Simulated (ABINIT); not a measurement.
# ZnCl2 (P4_2/nmc): a self-consistent loop beyond G0W0, cycle by cycle

Aim: iterate the self-energy on ZnCl2 (P4_2/nmc) and follow the gap from cycle to cycle.

Method: LDA and many-body steps on it, plane waves, in ABINIT 10.8.3.

The database entry behind the starting cell has ideal inner coordinates that were not refined, so it need not match the best structure at ambient conditions.

## 1. The starting structure

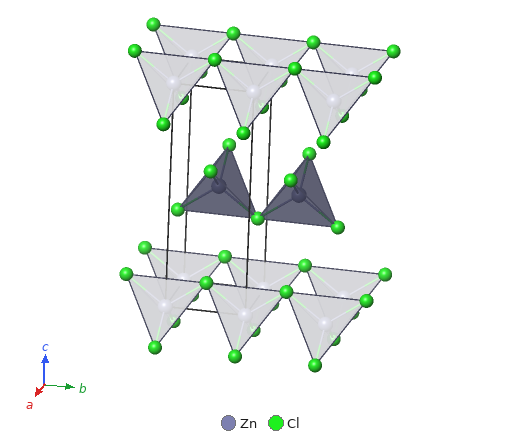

The starting structure, seen slightly off an axis (zinc blue, chlorine green). 1×2×1 cells are drawn. Some periodic images of atoms are drawn too.

The cell and positions come from the Crystallography Open Database and are kept as given unless a step says otherwise.

## 2. Empty states on the mesh, 4×4×1 mesh, 185 bands

This step: ABINIT 10.8.3; DFT, LDA, plane waves, norm-conserving pseudopotentials.

The sums over transitions need many empty states on a uniform mesh; this step solves for them.

run.abi reads:

```
acell 3*1.0 Angstrom
rprim 
  3.700000000000 0.000000000000 0.000000000000
  0.000000000000 3.700000000000 0.000000000000
  0.000000000000 0.000000000000 10.670000000000
ntypat 2
znucl 30 17
natom 6
typat 1 1 2 2 2 2
xred 
  0.000000000000 0.000000000000 0.000000000000
  0.500000000000 0.500000000000 0.500000000000
  0.000000000000 0.500000000000 0.125000000000
  0.000000000000 0.500000000000 0.625000000000
  0.500000000000 0.000000000000 0.375000000000
  0.500000000000 0.000000000000 0.875000000000
pp_dirpath "pseudos"
pseudos "Zn.upf, Cl.upf"
ecut 30
ngkpt 4 4 1
nshiftk 1
shiftk 0 0 0
kptopt 1
chksymbreak 0
iscf -2
irdden 1
istwfk *1
nband 185
nbdbuf 16
tolwfr 1e-09
nstep 60
prtvol 0
indata_prefix "in"
outdata_prefix "out"
tmpdata_prefix "tmp"
```

Run with:

```
> OMP_NUM_THREADS=1 mpirun -n 8 abinit run.abi > log
```

Numbers of over 12 decimals in the logs are rounded to 6 here.

What it wrote:

```text
.Version 10.8.3 of ABINIT. v10.8.2 released Aug 2026.

 Symmetries : space group P4_2/n m c (#137); Bravais tP (primitive tetrag.)
[... echo of the input left out ...]
== DATASET  1 ==================================================================
-   mpi_nproc: 8, omp_nthreads: 1 (-1 if OMP is not activated)
-    --> not optimal distribution: autoparal keyword recommended in input file <--

--- !DatasetInfo
iteration_state: {dtset: 1, }
dimensions: {natom: 6, nkpt: 6, mband: 185, nsppol: 1, nspinor: 1, nspden: 1, mpw: 7785, }
cutoff_energies: {ecut:  30.0, pawecutdg:  -1.0, }
[...]
1.89000    1.89000    1.89157    1.89612    1.90106    1.91586    1.93081    1.93081
   1.96010    1.96260    1.96347    1.96489    1.96489    1.99793    1.99899    2.00655
   2.01138
 prteigrs : prtvol=0 or 1, do not print more k-points.

== END DATASET(S) ==============================================================
================================================================================

 -outvars: echo values of variables after computation  --------
            nband         185
             nkpt           6
          spgroup         137
 [... the other variables as echoed above ...]

 Calculation completed.
```

Run time: 1.9 min. Hardware: 8 MPI ranks of Arm Neoverse N1, shared host; peak memory 0.78 GiB; 15 min of CPU time.

Numbers from this step:

| Property | Result |
| --- | --- |
| gap | 3.511 eV |
| k of the valence top | 0, 0, 0 |
| k of the conduction bottom | 0, 0, 0 |
| least direct gap | 3.511 eV |
| k points computed | 6 |
| lowest point of the top converged band, above the valence top | 51.1027 eV |

On this mesh the gap is 3.511 eV.

The density comes from a self-consistent run that is not shown.

## 3. Screening, 4×4×1 mesh, 169 bands, screening to 130.6 eV

The RPA dielectric matrix is built and inverted for each q.

This step: RPA screening on LDA, plane waves, norm-conserving pseudopotentials.

run.abi, as its differences from that of step 2:

```diff
@@ -24,10 +24,11 @@
 chksymbreak 0
-iscf -2
-irdden 1
 istwfk *1
-nband 185
-nbdbuf 16
-tolwfr 1e-09
-nstep 60
-prtvol 0
+occopt 1
+irdwfk 1
+optdriver 3
+nband 169
+ecuteps 4.8
+inclvkb 2
+awtr 1
+symchi 1
 indata_prefix "in"
```

What it wrote:

```text
.Version 10.8.3 of ABINIT. v10.8.2 released Aug 2026.

 Symmetries : space group P4_2/n m c (#137); Bravais tP (primitive tetrag.)
[... echo of the input left out ...]
== DATASET  1 ==================================================================
-   mpi_nproc: 8, omp_nthreads: 1 (-1 if OMP is not activated)

--- !DatasetInfo
iteration_state: {dtset: 1, }
dimensions: {natom: 6, nkpt: 6, mband: 169, nsppol: 1, nspinor: 1, nspden: 1, mpw: 7785, }
cutoff_energies: {ecut:  30.0, pawecutdg:  -1.0, }
electrons: {nelect:   6.80000000E+01, charge:   0.00000000E+00, occopt:   1.00000000E+00, tsmear:   1.00000000E-02, }

 SCREENING: Calculation of the susceptibility and dielectric matrices

 Based on a program developped by R.W. Godby, V. Olevano, G. Onida, and L. Reining.
 Incorporated in ABINIT by V. Olevano, G.-M. Rignanese, and M. Torrent.
.Using double precision arithmetic ; gwpc =  8

[... cell and pseudopotentials left out ...]
--------------------------------------------------------------------------------

 ==== K-mesh for the wavefunctions ====
 Number of points in the irreducible wedge :     6
[... list of points left out ...]
 Together with 16 symmetry operations and time-reversal symmetry
 yields    16 points in the full Brillouin Zone.

 ==== Q-mesh for the screening function ====
 Number of points in the irreducible wedge :     6
[... list of points left out ...]
 Together with 16 symmetry operations and time-reversal symmetry
 yields    16 points in the full Brillouin Zone.

 setmesh: FFT mesh size selected  =    30x   30x   72
          total number of points  =        64800

 vcoul_init : cutoff-mode = AUXILIARY_FUNCTION
 q-points for optical limit:   1
     1)      0.000010    0.000020    0.000030

- screening: taking advantage of time-reversal symmetry
- Maximum band index for partially occupied states nbvw = 34
- Remaining bands to be divided among processors   nbcw = 135
- Number of bands treated by each node ~16

 Number of electrons calculated from density =   68.0000; Expected =   68.0000
 average of density, n =  0.068983
 r_s =    1.5126
 omega_plasma =   25.3354 [eV]

 calculating chi0 at frequencies [eV] :
  1    0.000000E+00    0.000000E+00
  2    0.000000E+00    2.533540E+01

--------------------------------------------------------------------------------
  q-point number  1        q = ( 0.000000, 0.000000, 0.000000) [r.l.u.]
--------------------------------------------------------------------------------
[... chi0 elements left out ...]
 For q-point:  0.000010 0.000020 0.000030
  dielectric constant =   3.2872
  dielectric constant without local fields =   3.8163

  Average fulfillment of the sum rule on Im[epsilon] for q-point    1 :     43.92  [%]
[... wings left out ...]
  q-point number  2        q = ( 0.250000, 0.000000, 0.000000) [r.l.u.]
--------------------------------------------------------------------------------
[... chi0 elements left out ...]
  Average fulfillment of the sum rule on Im[epsilon] for q-point    2 :     45.73  [%]

 [... 4 further q-points ...]
```

It took 3 min on 8 MPI ranks; peak memory 3.7 GiB; 23 min of CPU time.

Numbers from this step:

| Quantity | Value |
| --- | --- |
| ε∞ with local fields, on this mesh, along the program's q direction | 3.287 |
| the same without local fields | 3.816 |
| plasma frequency | 25.34 eV |
| plane waves in the screening matrix | 495 |

Local fields lower ε∞ by 14 %. On a Γ-centred mesh this coarse the value itself is usually too large, while a short band sum pulls it down.

## 4. G0W0

The self-energy is evaluated for the states that the input lists, and the levels follow from it, in one-shot runs by the linearised quasiparticle equation.

This step: G0W0 on LDA, plane waves, norm-conserving pseudopotentials.

run.abi, as its differences from that of step 3:

```diff
@@ -27,8 +27,15 @@
 irdwfk 1
-optdriver 3
+optdriver 4
 nband 169
+gwcalctyp 0
+ecutsigx 30
+symsigma 1
+nkptgw 1
+kptgw 
+  0.0000000000 0.0000000000 0.0000000000
+bdgw 
+  33 36
 ecuteps 4.8
-inclvkb 2
-awtr 1
-symchi 1
+irdscr 1
+ppmodel 1
 indata_prefix "in"
```

What it wrote:

```text
.Version 10.8.3 of ABINIT. v10.8.2 released Aug 2026.

 Symmetries : space group P4_2/n m c (#137); Bravais tP (primitive tetrag.)
[... echo of the input left out ...]
== DATASET  1 ==================================================================
-   mpi_nproc: 8, omp_nthreads: 1 (-1 if OMP is not activated)

--- !DatasetInfo
iteration_state: {dtset: 1, }
dimensions: {natom: 6, nkpt: 6, mband: 169, nsppol: 1, nspinor: 1, nspden: 1, mpw: 7785, }
cutoff_energies: {ecut:  30.0, pawecutdg:  -1.0, }
electrons: {nelect:   6.80000000E+01, charge:   0.00000000E+00, occopt:   1.00000000E+00, tsmear:   1.00000000E-02, }

 SIGMA: Calculation of the GW corrections

 Based on a program developped by R.W. Godby, V. Olevano, G. Onida, and L. Reining.
 Incorporated in ABINIT by V. Olevano, G.-M. Rignanese, and M. Torrent.
.Using double precision arithmetic ; gwpc =  8

[... cell and pseudopotentials left out ...]
--------------------------------------------------------------------------------

 ==== K-mesh for the wavefunctions ====
 Number of points in the irreducible wedge :     6
[... list of points left out ...]
 Together with 16 symmetry operations and time-reversal symmetry
 yields    16 points in the full Brillouin Zone.

 ==== Q-mesh for screening function ====
 Number of points in the irreducible wedge :     6
[... list of points left out ...]
 Together with 16 symmetry operations and time-reversal symmetry
 yields    16 points in the full Brillouin Zone.

 vcoul_init : cutoff-mode = AUXILIARY_FUNCTION
 q-points for optical limit:   1
     1)      0.000010    0.000020    0.000030
 setmesh: FFT mesh size selected  =    36x   36x  100
          total number of points  =       129600

 Number of electrons calculated from density =   68.0000; Expected =   68.0000
 average of density, n =  0.068983
 r_s =    1.5126
 omega_plasma =   25.3354 [eV]

 === KS Band Gaps ===
  >>>> For spin  1
   Minimum direct gap =   3.5111 [eV], located at k-point      :   0.0000  0.0000  0.0000
   Fundamental gap    =   3.5111 [eV], Top of valence bands at :   0.0000  0.0000  0.0000
                                       Bottom of conduction at :   0.0000  0.0000  0.0000
 SIGMA fundamental parameters:
 PLASMON POLE MODEL  1
 number of plane-waves for SigmaX                 7785
 number of plane-waves for SigmaC and W            495
 number of plane-waves for wavefunctions          7785
 number of bands                                   169
 number of independent spin polarizations            1
 number of spinorial components                      1
 number of k-points in IBZ                           6
 number of q-points in IBZ                           6
 number of symmetry operations                      16
 number of k-points in BZ                           16
 number of q-points in BZ                           16
 number of frequencies for dSigma/dE                 9
 frequency step for dSigma/dE [eV]                0.25
 number of omega for Sigma on real axis              0
 max omega for Sigma on real axis  [eV]           0.00
 zcut for avoiding poles [eV]                     0.10

 EPSILON^-1 parameters (SCR file):
 dimension of the eps^-1 matrix on file            495
 dimension of the eps^-1 matrix used               495
 number of plane-waves for wavefunctions          7785
 number of bands                                   169
 number of q-points in IBZ                           6
 number of frequencies                               2
 number of real frequencies                          1
 number of imag frequencies                          1

 matrix elements of self-energy operator (all in [eV])

 Perturbative Calculation

--- !SelfEnergy_ee
iteration_state: {dtset: 1, }
kpoint     : [   0.000,    0.000,    0.000, ]
spin       : 1
KS_gap     :    3.511
QP_gap     :    6.216
Delta_QP_KS:    2.705
data: !SigmaeeData |
     Band     E0 <VxcDFT>   SigX SigC(E0)      Z dSigC/dE  Sig(E)    E-E0       E
       33  -0.041 -16.194 -20.787   2.879   0.796  -0.256 -17.558  -1.364  -1.404
       34  -0.041 -16.194 -20.787   2.879   0.796  -0.256 -17.558  -1.364  -1.404
       35   3.471 -11.669  -6.931  -3.132   0.835  -0.197 -10.328   1.341   4.811
       36   4.779 -13.616  -8.602  -3.172   0.823  -0.214 -12.099   1.517   6.296

== END DATASET(S) ==============================================================
================================================================================

 -outvars: echo values of variables after computation  --------
           etotal      0.0000000000E+00
            nband         169
             nkpt           6
          spgroup         137
 [... the other variables as echoed above ...]

 Calculation completed.
```

The job ended after 17 s (8 MPI ranks; peak memory 2.5 GiB).

This step gave:

| Property | Result |
| --- | --- |
| G0W0 gap on the points computed | 6.215 eV |
| starting gap on the mesh | 3.511 eV |
| k of the valence top | 0, 0, 0 |
| k of the conduction bottom | 0, 0, 0 |
| Z at the valence top | 0.796 |
| Z at the conduction bottom | 0.835 |
| least direct G0W0 gap on the computed points | 6.215 eV |

The gap on the mesh goes from 3.51 eV to 6.21 eV, a correction of +2.70 eV.

## 5. evGW0, cycle 1

This step: evGW0 on LDA, plane waves, norm-conserving pseudopotentials.

run.abi, as its differences from that of step 4:

```diff
@@ -29,10 +29,20 @@
 nband 169
-gwcalctyp 0
+gwcalctyp 10
 ecutsigx 30
 symsigma 1
-nkptgw 1
+nkptgw 6
 kptgw 
   0.0000000000 0.0000000000 0.0000000000
+  0.2500000000 0.0000000000 0.0000000000
+  0.5000000000 0.0000000000 0.0000000000
+  0.2500000000 0.2500000000 0.0000000000
+  0.5000000000 0.2500000000 0.0000000000
+  0.5000000000 0.5000000000 0.0000000000
 bdgw 
-  33 36
+  13 46
+  13 46
+  13 46
+  13 46
+  13 46
+  13 46
 ecuteps 4.8
```

What it wrote:

```text
.Version 10.8.3 of ABINIT. v10.8.2 released Aug 2026.

 Symmetries : space group P4_2/n m c (#137); Bravais tP (primitive tetrag.)
[... echo of the input left out ...]
== DATASET  1 ==================================================================
-   mpi_nproc: 8, omp_nthreads: 1 (-1 if OMP is not activated)

--- !DatasetInfo
iteration_state: {dtset: 1, }
dimensions: {natom: 6, nkpt: 6, mband: 169, nsppol: 1, nspinor: 1, nspden: 1, mpw: 7785, }
cutoff_energies: {ecut:  30.0, pawecutdg:  -1.0, }
electrons: {nelect:   6.80000000E+01, charge:   0.00000000E+00, occopt:   1.00000000E+00, tsmear:   1.00000000E-02, }

 SIGMA: Calculation of the GW corrections

 Based on a program developped by R.W. Godby, V. Olevano, G. Onida, and L. Reining.
 Incorporated in ABINIT by V. Olevano, G.-M. Rignanese, and M. Torrent.
.Using double precision arithmetic ; gwpc =  8

[... cell and pseudopotentials left out ...]
--------------------------------------------------------------------------------

 ==== K-mesh for the wavefunctions ====
 Number of points in the irreducible wedge :     6
[... list of points left out ...]
 Together with 16 symmetry operations and time-reversal symmetry
 yields    16 points in the full Brillouin Zone.

 ==== Q-mesh for screening function ====
 Number of points in the irreducible wedge :     6
[... list of points left out ...]
 Together with 16 symmetry operations and time-reversal symmetry
 yields    16 points in the full Brillouin Zone.

 vcoul_init : cutoff-mode = AUXILIARY_FUNCTION
 q-points for optical limit:   1
     1)      0.000010    0.000020    0.000030
 setmesh: FFT mesh size selected  =    36x   36x  100
          total number of points  =       129600

 Number of electrons calculated from density =   68.0000; Expected =   68.0000
[...]
KS_gap     :    6.728
QP_gap     :    9.932
Delta_QP_KS:    3.204
data: !SigmaeeData |
     Band     E_DFT   <VxcDFT>   E(N-1)  <Hhartree>   SigX  SigC[E(N-1)]    Z     dSigC/dE  Sig[E(N)]  DeltaE  E(N)_pert E(N)_diago
[...]
--- !SelfEnergy_ee
iteration_state: {dtset: 1, }
kpoint     : [   0.500,    0.500,    0.000, ]
spin       : 1
KS_gap     :    7.086
QP_gap     :    9.807
Delta_QP_KS:    2.722
data: !SigmaeeData |
     Band     E_DFT   <VxcDFT>   E(N-1)  <Hhartree>   SigX  SigC[E(N-1)]    Z     dSigC/dE  Sig[E(N)]  DeltaE  E(N)_pert E(N)_diago
[...]
45    11.380    -9.168    11.380    20.548    -3.640    -3.843     0.834    -0.199    -7.762     1.406    12.786    13.065
       46    11.380    -9.168    11.380    20.548    -3.640    -3.843     0.834    -0.199    -7.762     1.406    12.786    13.065

 New Fermi energy :        6.103933E-02 Ha ,    1.660965E+00 eV

 === QP Band Gaps ===
  >>>> For spin  1
   Minimum direct gap =   6.8301 [eV], located at k-point      :   0.0000  0.0000  0.0000
   Fundamental gap    =   6.8301 [eV], Top of valence bands at :   0.0000  0.0000  0.0000
                                       Bottom of conduction at :   0.0000  0.0000  0.0000

 writing QP data on file : out_QPS

 Convergence of QP corrections
 >>>>> For spin  1 <<<<<
.  kptgw no:  1; Maximum DeltaE = (   0.000   0.000) for band index:  8
.  kptgw no:  2; Maximum DeltaE = (   1.900  -0.003) for band index: 10
.  kptgw no:  3; Maximum DeltaE = (   1.442  -0.001) for band index:  6
.  kptgw no:  4; Maximum DeltaE = (   1.547   0.001) for band index:  5
.  kptgw no:  5; Maximum DeltaE = (   1.464   0.000) for band index:  6
.  kptgw no:  6; Maximum DeltaE = (   1.591  -0.000) for band index:  9

== END DATASET(S) ==============================================================
================================================================================

 -outvars: echo values of variables after computation  --------
           etotal      0.0000000000E+00
            nband         169
             nkpt           6
          spgroup         137
 [... the other variables as echoed above ...]

 Calculation completed.
```

Elapsed: 19 min, on 8 MPI ranks; peak memory 5.7 GiB.

Numbers from this step:

```
quasiparticle gap on the mesh                         : 6.83 eV
gap of the density functional on the mesh             : 3.511 eV
k of the valence top                                  : 0, 0, 0
k of the conduction bottom                            : 0, 0, 0
Z at the valence top                                  : 0.796
Z at the conduction bottom                            : 0.835
least direct quasiparticle gap on the computed points : 6.83 eV
```

Against G0W0 in ABINIT (4×4×1 mesh, 169 bands, screening to 130.6 eV, Godby-Needs plasmon pole), the gap moves by +0.615 eV. This first cycle still uses the starting levels; it takes the full correction, at all points of the mesh, and its linearised value is 6.215 eV.

## 6. evGW0, cycle 2

The corrected levels of the last cycle go back in.

run.abi, as its differences from that of step 5:

```diff
@@ -50,2 +50,3 @@
 ppmodel 1
+irdqps 1
 indata_prefix "in"
```

What it wrote:

```text
.Version 10.8.3 of ABINIT. v10.8.2 released Aug 2026.

 Symmetries : space group P4_2/n m c (#137); Bravais tP (primitive tetrag.)
[... echo of the input left out ...]
== DATASET  1 ==================================================================
-   mpi_nproc: 8, omp_nthreads: 1 (-1 if OMP is not activated)

--- !DatasetInfo
iteration_state: {dtset: 1, }
dimensions: {natom: 6, nkpt: 6, mband: 169, nsppol: 1, nspinor: 1, nspden: 1, mpw: 7785, }
cutoff_energies: {ecut:  30.0, pawecutdg:  -1.0, }
[...]
.  kptgw no:  4; Maximum DeltaE = (   0.069   0.001) for band index: 24
.  kptgw no:  5; Maximum DeltaE = (   0.071   0.002) for band index: 24
.  kptgw no:  6; Maximum DeltaE = (   0.081   0.000) for band index: 26

== END DATASET(S) ==============================================================
================================================================================

 -outvars: echo values of variables after computation  --------
           etotal      0.0000000000E+00
            nband         169
             nkpt           6
          spgroup         137
 [... the other variables as echoed above ...]

 Calculation completed.
```

The job ended after 21 min (8 MPI ranks; peak memory 5.7 GiB; 2.8 h of CPU time).

This step gave:

```yaml
quasiparticle_gap_on_the_mesh: 6.592 eV
gap_of_the_density_functional_on_the_mesh: 3.511 eV
k_of_the_valence_top: 0, 0, 0
k_of_the_conduction_bottom: 0, 0, 0
least_direct_quasiparticle_gap_on_the_computed_points: 6.592 eV
```

Against the cycle before, the gap moves by −0.238 eV.

(Continued in part 2 of 2.)

[Paths, hosts, dates, memory and timing lines, banners, echoed tables and standing remarks are left out of the program output.]

[Logs are printed without paths, hosts, clocks, repeated set-up lines and the standing remarks that a program may print on its own settings, such as how far it seeks lower states.]

[Runs of the session that timed out or met a known fault of the program may be left out.]

[Hosts, paths, dates, database ids (printed as entryN), source tags and the programs' standing remarks are cut or masked in the printed files.]

[G0W0 gaps are taken among the corrected bands and points alone; a level outside them can change the order at an edge.]

[Where the unnamed code stands beside ABINIT at settings called matched, ABINIT's density can come from a denser mesh and the files from another edition; pairs whose starting gaps differed by over 0.03 eV were left out, so agreement reads better than it is.]
